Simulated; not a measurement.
# H_S in CaS (Fm-3m), charge +1

Aim: the structure, spin and electronic states of H_S in CaS (Fm-3m) with charge +1. The model is a cell of 64 host atoms with 1 S taken out and 1 H put in.

Main program and level: unnamed code; plane-wave PAW DFT, PBE; relaxation and single points of a defect supercell at fixed charge in a uniform background.

## Step 1: Starting point

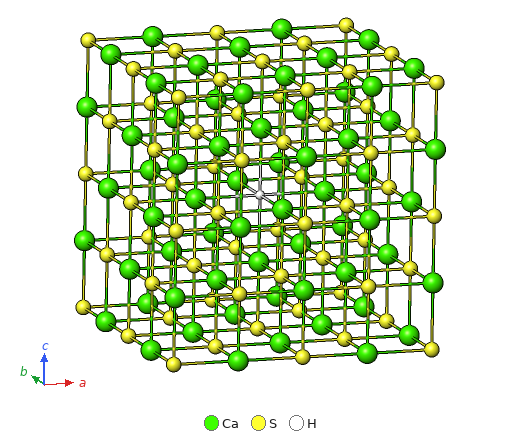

The starting structure, seen slightly off an axis (calcium green, sulfur yellow, hydrogen white). Some periodic images of atoms are drawn too.

The cell holds 64 atoms: 32 Ca, 31 S and 1 H. Cell: a = 11.424 Å, b = 11.424 Å, c = 11.424 Å, α = 90.0°, β = 90.0°, γ = 90.0°. It derives from CaS (space group Fm-3m). Nearest the centre at fractional (0.250, 0.500, 0.500): H31 at 0.00 Å, Ca12 at 2.86 Å, Ca19 at 2.86 Å, Ca25 at 2.86 Å, Ca57 at 2.86 Å, Ca28 at 2.86 Å, Ca27 at 2.86 Å, S14 at 4.04 Å. The cell carries charge +1.

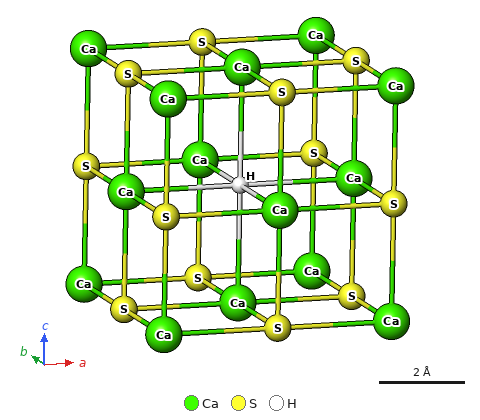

The atoms within 5 Å of the centre.

As a file:

```xyz
64
Lattice="11.4237 0.0000 0.0000 0.0000 11.4237 0.0000 0.0000 0.0000 11.4237" Properties=species:S:1:pos:R:3 pbc="T T T"
Ca    0.0000    0.0000    0.0000
Ca    0.0000    2.8559    2.8559
Ca    2.8559    0.0000    2.8559
Ca    2.8559    2.8559    0.0000
S     0.0000    0.0000    2.8559
S     0.0000    2.8559    0.0000
S     2.8559    0.0000    0.0000
S     2.8559    2.8559    2.8559
Ca    0.0000    0.0000    5.7118
Ca    0.0000    2.8559    8.5678
Ca    2.8559    0.0000    8.5678
Ca    2.8559    2.8559    5.7118
S     0.0000    0.0000    8.5678
S     0.0000    2.8559    5.7118
S     2.8559    0.0000    5.7118
S     2.8559    2.8559    8.5678
Ca    0.0000    5.7118    0.0000
Ca    0.0000    8.5678    2.8559
Ca    2.8559    5.7118    2.8559
Ca    2.8559    8.5678    0.0000
S     0.0000    5.7118    2.8559
S     0.0000    8.5678    0.0000
S     2.8559    5.7118    0.0000
S     2.8559    8.5678    2.8559
Ca    0.0000    5.7118    5.7118
Ca    0.0000    8.5678    8.5678
Ca    2.8559    5.7118    8.5678
Ca    2.8559    8.5678    5.7118
S     0.0000    5.7118    8.5678
S     0.0000    8.5678    5.7118
H     2.8559    5.7118    5.7118
S     2.8559    8.5678    8.5678
Ca    5.7118    0.0000    0.0000
Ca    5.7118    2.8559    2.8559
Ca    8.5678    0.0000    2.8559
Ca    8.5678    2.8559    0.0000
S     5.7118    0.0000    2.8559
S     5.7118    2.8559    0.0000
S     8.5678    0.0000    0.0000
S     8.5678    2.8559    2.8559
Ca    5.7118    0.0000    5.7118
Ca    5.7118    2.8559    8.5678
Ca    8.5678    0.0000    8.5678
Ca    8.5678    2.8559    5.7118
S     5.7118    0.0000    8.5678
S     5.7118    2.8559    5.7118
S     8.5678    0.0000    5.7118
S     8.5678    2.8559    8.5678
Ca    5.7118    5.7118    0.0000
Ca    5.7118    8.5678    2.8559
Ca    8.5678    5.7118    2.8559
Ca    8.5678    8.5678    0.0000
S     5.7118    5.7118    2.8559
S     5.7118    8.5678    0.0000
S     8.5678    5.7118    0.0000
S     8.5678    8.5678    2.8559
Ca    5.7118    5.7118    5.7118
Ca    5.7118    8.5678    8.5678
Ca    8.5678    5.7118    8.5678
Ca    8.5678    8.5678    5.7118
S     5.7118    5.7118    8.5678
S     5.7118    8.5678    5.7118
S     8.5678    5.7118    5.7118
S     8.5678    8.5678    8.5678
```

The host's dielectric constants go in as inputs: 4.99 for the electrons alone, 12.18 with the ions, computed on the host (DFPT, PBE).

The cell's shortest repeat is 11.4 Å.

## Step 2: Geometry, PBE

Each atom starts 0.05 Å or so off its site in a random direction: a symmetric start keeps its symmetry, and would miss off-centre moves and Jahn–Teller distortions. Forces are taken at the zone centre alone. The cell holds 1 electron fewer than the neutral one, with a uniform background that keeps it neutral on the whole.

Input file qp1.relax_smeared/input.yaml:

```yaml
crystal:
  lattice:
    - [5.7118387, 0.0, 0.0]
    - [0.0, 5.7118387, 0.0]
    - [0.0, 0.0, 5.7118387]
  atoms:
    - { symbol: Ca, position: [0.0, 0.0, 0.0] }
    - { symbol: Ca, position: [0.0, 0.5, 0.5] }
    - { symbol: Ca, position: [0.5, 0.0, 0.5] }
    - { symbol: Ca, position: [0.5, 0.5, 0.0] }
    - { symbol: S, position: [0.0, 0.0, 0.5] }
    - { symbol: S, position: [0.0, 0.5, 0.0] }
    - { symbol: S, position: [0.5, 0.0, 0.0] }
    - { symbol: S, position: [0.5, 0.5, 0.5] }
  supercell: [2, 2, 2]
  defects: [{ substitution: { at: 30, symbol: H } }]
total_charge: 1
basis:
  ecutwfc: 420
  xc_grid: 2
hamiltonian:
  xc: pbe
kpoints:
  mp_grid: { grid: [1, 1, 1] }
scf:
  occupations: { method: fermi_dirac, width: 0.01 }
  max_iter: 60
output:
  forces: true
  charged_corrections: { epsilon: 4.99, static_epsilon: 12.18 }
relax:
  f_tol: 0.01
  max_steps: 80
  random_displacement: { amplitude: 0.05, seed: 7 }
checkpoint:
  write: "../qp1.relax_smeared.run"
  compress: false
  write_wavefunctions: true
  write_every: 100000
```

The run is started by

```bash
dft run input.yaml --threads 4 --pin off --max-ram 7536MiB --backend cpu --events-out ev --progress --plain --runs-dir out
```

Numbers of over 12 decimals in the logs are rounded to 6 here.

The log of the run:

```text
[... repeated set-up lines and file paths are left out, and long positions are rounded to six places ...]
Engine: dft, aarch64-unknown-linux-gnu
Pseudopotentials: kind: paw
Pseudopotential: Ca, paw, valence charge 10, recommended cutoff 420 eV (normal), Ca.paw
Pseudopotential: S, paw, valence charge 6, recommended cutoff 420 eV (normal), S.paw
Pseudopotential: H, paw, valence charge 1, recommended cutoff 420 eV (normal), H.paw
Functional definition: PBE
  parameter kappa = 0.804
  parameter beta = 0.066725
  exchange = pbe_x(kappa = kappa, mu = beta*pi^2/3)
  correlation = pbe_c(beta = beta)
Crystal: 64 atoms, lattice volume = 1490.795 Å³
Basis set: ecut = 420 eV, 29039 PW (Γ), exchange–correlation on 160×160×160 points (8 copies of the dense FFT grid, shifted against one another)
Bands: 317, of which v1, the nominal top of the filled ones, is band 253 counted from 1 (252 counted from 0)
Symmetry: 1 space group operations
k-points: 1
Non-local potential: Ca, projectors of the file, l = 0: 3, l = 1: 2, l = 2: 2
Non-local potential: S, projectors of the file, l = 0: 2, l = 1: 2, l = 2: 2
Non-local potential: H, projectors of the file, l = 0: 2, l = 1: 1
PAW form: soft (Blöchl's): semilocal exchange-correlation on the pseudo side does not see the compensation charge
PAW one-centre angular grid: Ca, 110 points (default); XC on 64 Gauss nodes
PAW one-centre angular grid: S, 110 points (default); XC on 64 Gauss nodes
PAW one-centre angular grid: H, 110 points (default); XC on 64 Gauss nodes
Initial density: superposition of atomic densities (neutral atoms scaled as one to the charged cell's electrons: chi_scale 0, normalization atom), corrected by the library's trained network
Initial wavefunctions: pseudopotential atomic-orbital guess
Functional: x = pbe(κ = 0.804, μ = 0.219515), c = pbe(β = 0.066725)
SCF iter   1: F=—  HF=-86259.868071 eV  |F-HF|=—  |Δ(HF+E_count)|=         —  Δρ=2.52e-3  dr2=1.97e-1  ethr=1.77e-3  ⟨swp⟩=7.0  Hψ=1321  notcnv=0  defer=51
preconditioner: auto → Resta (q_TF=auto, 2.279 Å⁻¹)  ε∞=4.3  [insulator: Δε(μ)=2.384 eV  Ē_g=8.416 eV  σ=0.010 eV  W_gap=1.00  n_scr=304 (ndim 8)  ℏωp=15.2 eV  f_vac=0.000  D(μ)=0.00/eV (n_scr^D=0)  ε∞_Penn≈4.3]
SCF iter   2: F=—  HF=-86259.830562 eV  |F-HF|=—  |Δ(HF+E_count)|=   3.75e-2  Δρ=1.04e-3  dr2=4.00e-2  ethr=3.89e-5  ⟨swp⟩=5.0  Hψ=628  notcnv=0  defer=55
SCF iter   3: F=—  HF=-86259.819191 eV  |F-HF|=—  |Δ(HF+E_count)|=   1.14e-2  Δρ=3.01e-4  dr2=3.54e-3  ethr=7.90e-6  ⟨swp⟩=4.0  Hψ=535  notcnv=0  defer=55
SCF iter   4: F=—  HF=-86259.818796 eV  |F-HF|=—  |Δ(HF+E_count)|=   3.94e-4  Δρ=1.00e-4  dr2=2.67e-4  ethr=7.00e-7  ⟨swp⟩=3.0  Hψ=494  notcnv=0  defer=55
SCF iter   5: F=—  HF=-86259.821804 eV  |F-HF|=—  |Δ(HF+E_count)|=   3.01e-3  Δρ=2.82e-5  dr2=1.56e-5  ethr=5.27e-8  ⟨swp⟩=2.0  Hψ=538  notcnv=0  defer=55
SCF iter   6: F=-86259.821817 eV  HF=-86259.821817 eV  |F-HF|=3.06e-7  |Δ(HF+E_count)|=   1.25e-5  Δρ=6.57e-6  dr2=6.83e-7  ethr=4.94e-10  ⟨swp⟩=4.0  Hψ=1048  notcnv=0
SCF 1 converged in 6 iterations: F = -86259.821817 eV  dr2 = 6.83e-7
  greatest PAW one-centre occupation: 0.995 electrons in one spin orbital (limit 2), on the Ca atom at site 18 (counted from 0), in its partial waves of l = 0
relax step   1: F+E_penalty+E_count = -86259.82181701 eV  Δ(F+E_penalty+E_count) = +0.000e0 eV  max|allowed force component| = 5.691e-1 eV/Å  Δτ_max = 0.0000 Å  (6 SCF iters, dr2 threshold 2.50e-6 eV, accepted)
[... the SCF cycles and remarks between the steps are left out from here to the last step ...]
relax step   2: F+E_penalty+E_count = -86259.85465124 eV  Δ(F+E_penalty+E_count) = -3.283e-2 eV  max|allowed force component| = 7.052e-1 eV/Å  Δτ_max = 0.1948 Å  (6 SCF iters, dr2 threshold 2.02e-5 eV, accepted)
relax step   3: F+E_penalty+E_count = -86260.40579101 eV  Δ(F+E_penalty+E_count) = -5.511e-1 eV  max|allowed force component| = 8.439e-2 eV/Å  Δτ_max = 0.1339 Å  (5 SCF iters, dr2 threshold 3.11e-5 eV, accepted)
relax step   4: F+E_penalty+E_count = -86260.41845060 eV  Δ(F+E_penalty+E_count) = -1.266e-2 eV  max|allowed force component| = 1.913e-2 eV/Å  Δτ_max = 0.0642 Å  (6 SCF iters, dr2 threshold 4.45e-7 eV, accepted)
relax step   5: F+E_penalty+E_count = -86260.42052790 eV  Δ(F+E_penalty+E_count) = -2.077e-3 eV  max|allowed force component| = 5.123e-3 eV/Å  Δτ_max = 0.0831 Å  (6 SCF iters, accepted)
SCF iter   1: F=—  HF=-86260.416957 eV  |F-HF|=—  |Δ(HF+E_count)|=         —  Δρ=3.71e-4  dr2=3.73e-3  ethr=7.11e-6  ⟨swp⟩=6.0  Hψ=763  notcnv=0  defer=55
SCF iter   2: F=—  HF=-86260.416128 eV  |F-HF|=—  |Δ(HF+E_count)|=   8.29e-4  Δρ=1.96e-4  dr2=1.10e-3  ethr=7.36e-7  ⟨swp⟩=2.0  Hψ=566  notcnv=0  defer=55
SCF iter   3: F=—  HF=-86260.415795 eV  |F-HF|=—  |Δ(HF+E_count)|=   3.33e-4  Δρ=2.75e-5  dr2=2.98e-5  ethr=2.18e-7  ⟨swp⟩=2.0  Hψ=463  notcnv=0  defer=55
SCF iter   4: F=—  HF=-86260.420733 eV  |F-HF|=—  |Δ(HF+E_count)|=   4.94e-3  Δρ=1.23e-5  dr2=1.82e-6  ethr=5.88e-9  ⟨swp⟩=2.0  Hψ=515  notcnv=0  defer=55
SCF iter   5: F=—  HF=-86260.420735 eV  |F-HF|=—  |Δ(HF+E_count)|=   2.04e-6  Δρ=2.72e-6  dr2=1.09e-7  ethr=3.60e-10  ⟨swp⟩=2.0  Hψ=483  notcnv=0  defer=55
SCF iter   6: F=-86260.420735 eV  HF=-86260.420735 eV  |F-HF|=1.98e-8  |Δ(HF+E_count)|=   5.43e-8  Δρ=9.33e-7  dr2=7.09e-9  ethr=1.98e-11  ⟨swp⟩=4.0  Hψ=883  notcnv=0
SCF 6 converged in 6 iterations: F = -86260.420735 eV  dr2 = 7.09e-9
relax step   6: F+E_penalty+E_count = -86260.42073484 eV  Δ(F+E_penalty+E_count) = -2.069e-4 eV  max|allowed force component| = 2.017e-3 eV/Å  Δτ_max = 0.0349 Å  (6 SCF iters, accepted)
NSCF: frozen V_eff on 1 k-points
the band table was solved once a step of the walk had ended and its energy, with any forces and stress, was formed, with the checks that follow a solve (1470 applications of the Hamiltonian). They found nothing against the state; [...]
SCF converged after 6 iterations
Free energy (F): -86260.420735 eV
Harris-Foulkes:  -86260.420735 eV  (|F-HF|=1.98e-8)
Internal energy: -86260.420735 eV  (E = F + TS)
E sigma→0 (E₀):  -86260.420735 eV
Fermi energy:    6.966580 eV
--- Per-component energies (eV) ---
  E_band       = -4424.185944
  E_kinetic    = 12254.673519
  E_local      = -26745.300256  (includes V_loc(G=0)·N_el)
  E_nonlocal   = 2902.459819
  E_hartree    = 8817.191554
  E_xc         = -7451.918784
  E_vxc        = -8253.645735  (∫ρ·V_xc dr)
  E_paw        = -46076.286046  (= ΣΔE_a)
  E_vpaw       = -2216.756980  (= ΣTr[D̂ρ^β])
  E_aug_tail   = -0.001188  (compensation charges beyond the density's cutoff)
  E_ewald      = -29961.239353
  E_smearing   = -0.000000  (= −TS)
  E_closure    = -0.000000  (closes the sum)
  E_deformation_potential = 14.136041  (in the stress; not in F)
  Σ components = -86260.420735   (vs F -86260.420735, Δ=0.00e0)
--- Forces (eV/Å), atoms counted from 1 ---
  atom   1  Ca    -0.00020338    -0.00002888    -0.00012223
  atom   2  Ca    -0.00010748     0.00022213     0.00000471
  [... 9 atoms left out ...]
  atom  12  Ca     0.00000209    -0.00201684     0.00001087
  [... 1 atom left out ...]
  atom  14  S     -0.00001505     0.00007953     0.00043113
  [... 4 atoms left out ...]
  atom  19  Ca    -0.00073538     0.00102544    -0.00072823
  [... 4 atoms left out ...]
  atom  24  S      0.00046076     0.00002481     0.00004770
  atom  25  Ca    -0.00067382     0.00073497    -0.00112067
  [... 1 atom left out ...]
  atom  27  Ca     0.00004221    -0.00012259     0.00182321
  atom  28  Ca    -0.00098837     0.00079210    -0.00113433
  [... 1 atom left out ...]
  atom  30  S      0.00001333     0.00020563     0.00057930
  atom  31  H      0.00036683    -0.00043126     0.00054992
  [... 25 atoms left out ...]
  atom  57  Ca     0.00180858    -0.00007914    -0.00022992
  [... 7 atoms left out ...]
  max |Σ_I F_I| component: 4.07e-5 eV/Å
--- Charged-cell corrections in eV (Makov–Payne, q = +1.000 e, ε = 12.180) ---
  F (periodic)     = -86260.420735  (uncorrected; the corrections below are reported, never added to it)
  E_corr1          = +0.146816  (monopole, q²α_M/2εL)
  F Makov-Payne    = -86260.273919  (F + E_corr1; no measured alignment; for a localised charge, not one spread in a band: unchecked)
  no potential alignment in this run, which stands beside a crystal: run the host's input off dft write-host-input, and read the two finished runs by dft place-levels (neither reads a slab, a wire or a sheet, whose cell leaves a vacuum)
--- Band table (eV) ---
  k-point 0: bands = ["-33.6629", "-33.6604", "-33.6604", "-33.6603", [... 309 left out ...] "11.2048", "11.2048", "11.2048", "11.2227"]
--- Relaxed structure (6 steps of the walk, 6 accepted, 0 SCFs on fresh bases) ---
  F+E_penalty+E_count = -86260.42073484 eV   max|allowed force component| = 2.017e-3 eV/Å
  atoms:
    - { symbol: Ca, position: [-0.000198, -0.000474, -6.624409788200087e-5] }
    - { symbol: Ca, position: [5.591201759936067e-5, 0.249211, 0.249614] }
    [... 9 atoms left out ...]
    - { symbol: Ca, position: [0.250362, 0.243643, 0.499920] }
    [... 1 atom left out ...]
    - { symbol: S, position: [0.003097, 0.252252, 0.499920] }
    [... 4 atoms left out ...]
    - { symbol: Ca, position: [0.250385, 0.499509, 0.244041] }
    [... 4 atoms left out ...]
    - { symbol: S, position: [0.250366, 0.746791, 0.252664] }
    - { symbol: Ca, position: [-0.005526, 0.499513, 0.499949] }
    [... 1 atom left out ...]
    - { symbol: Ca, position: [0.250362, 0.499537, 0.755823] }
    - { symbol: Ca, position: [0.250388, 0.755418, 0.499949] }
    [... 1 atom left out ...]
    - { symbol: S, position: [0.003106, 0.746788, 0.499923] }
    - { symbol: H, position: [0.250324, 0.499579, 0.499851] }
    [... 25 atoms left out ...]
    - { symbol: Ca, position: [0.506260, 0.499537, 0.499923] }
    [... 7 atoms left out ...]
```

Elapsed: 96 s, on 4 threads of Arm Neoverse N1, shared host; peak memory 1.6 GiB; 6.1 min of CPU time.

The steps of the relaxation:

```csv
step,energy less that of the first step (eV),largest force component (eV/Å)
1,0.0000,0.5691
2,-0.0328,0.7052
3,-0.5840,0.0844
4,-0.5966,0.0191
5,-0.5987,0.0051
6,-0.5989,0.0020
```

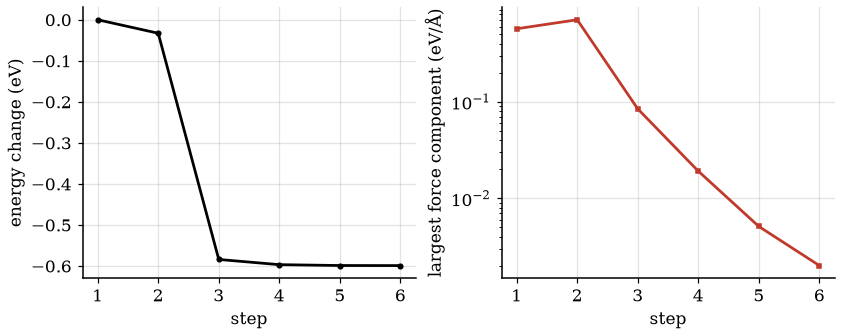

Energy and largest force along the relaxation.

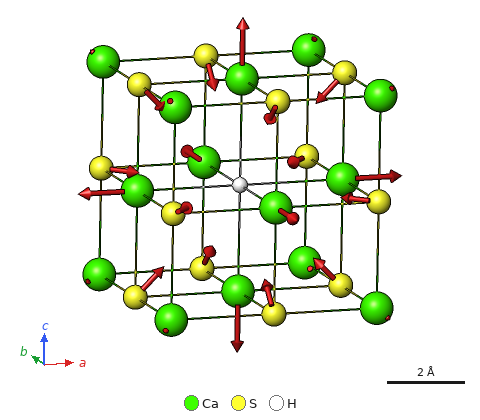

Displacements in the relaxation from the typed sites near the centre, exaggerated, the mean shift taken out; the longest in the cell stands for 0.07 Å.

The atoms that moved most (Å, from the sites as typed, ahead of the random displacement, the mean shift of all atoms taken out):

```
atom      dx      dy      dz  length
Ca27   0.000   0.000   0.067   0.067
Ca25  -0.067   0.000   0.000   0.067
Ca57   0.067   0.000   0.000   0.067
Ca28   0.000   0.067   0.000   0.067
Ca19   0.000   0.000  -0.067   0.067
Ca12   0.000  -0.067   0.000   0.067
 S61  -0.031   0.000  -0.031   0.044
 S46  -0.031   0.031   0.000   0.044
```

The largest force component ends at 0.0020 eV/Å, within the tolerance of 0.01 eV/Å. The energy fell by 0.60 eV, counted from the randomly displaced start.

Neighbours of H31 at the end:

```csv
atom,distance (Å)
Ca19,2.922
Ca28,2.923
Ca25,2.923
Ca12,2.924
Ca57,2.924
Ca27,2.924
S24,3.994
S21,3.994
S30,3.994
S53,3.995
S8,3.995
S62,3.995
S14,3.995
S32,3.995
S29,3.995
S46,3.995
```

(Part 1 of 2 ends here.)

[Logs are printed without paths, hosts, clocks, repeated set-up lines and the standing remarks that a program may print on its own settings, such as how far it seeks lower states.]

[Hosts, paths, dates, database ids (printed as entryN), source tags and the programs' standing remarks are cut or masked in the printed files.]

[A defect's name tells the site on which it was built; relaxed atoms can leave that site.]

[For some hosts the program warned that the k-mesh of the response run may be too coarse for force constants and the static dielectric constant; such warnings are not shown here.]
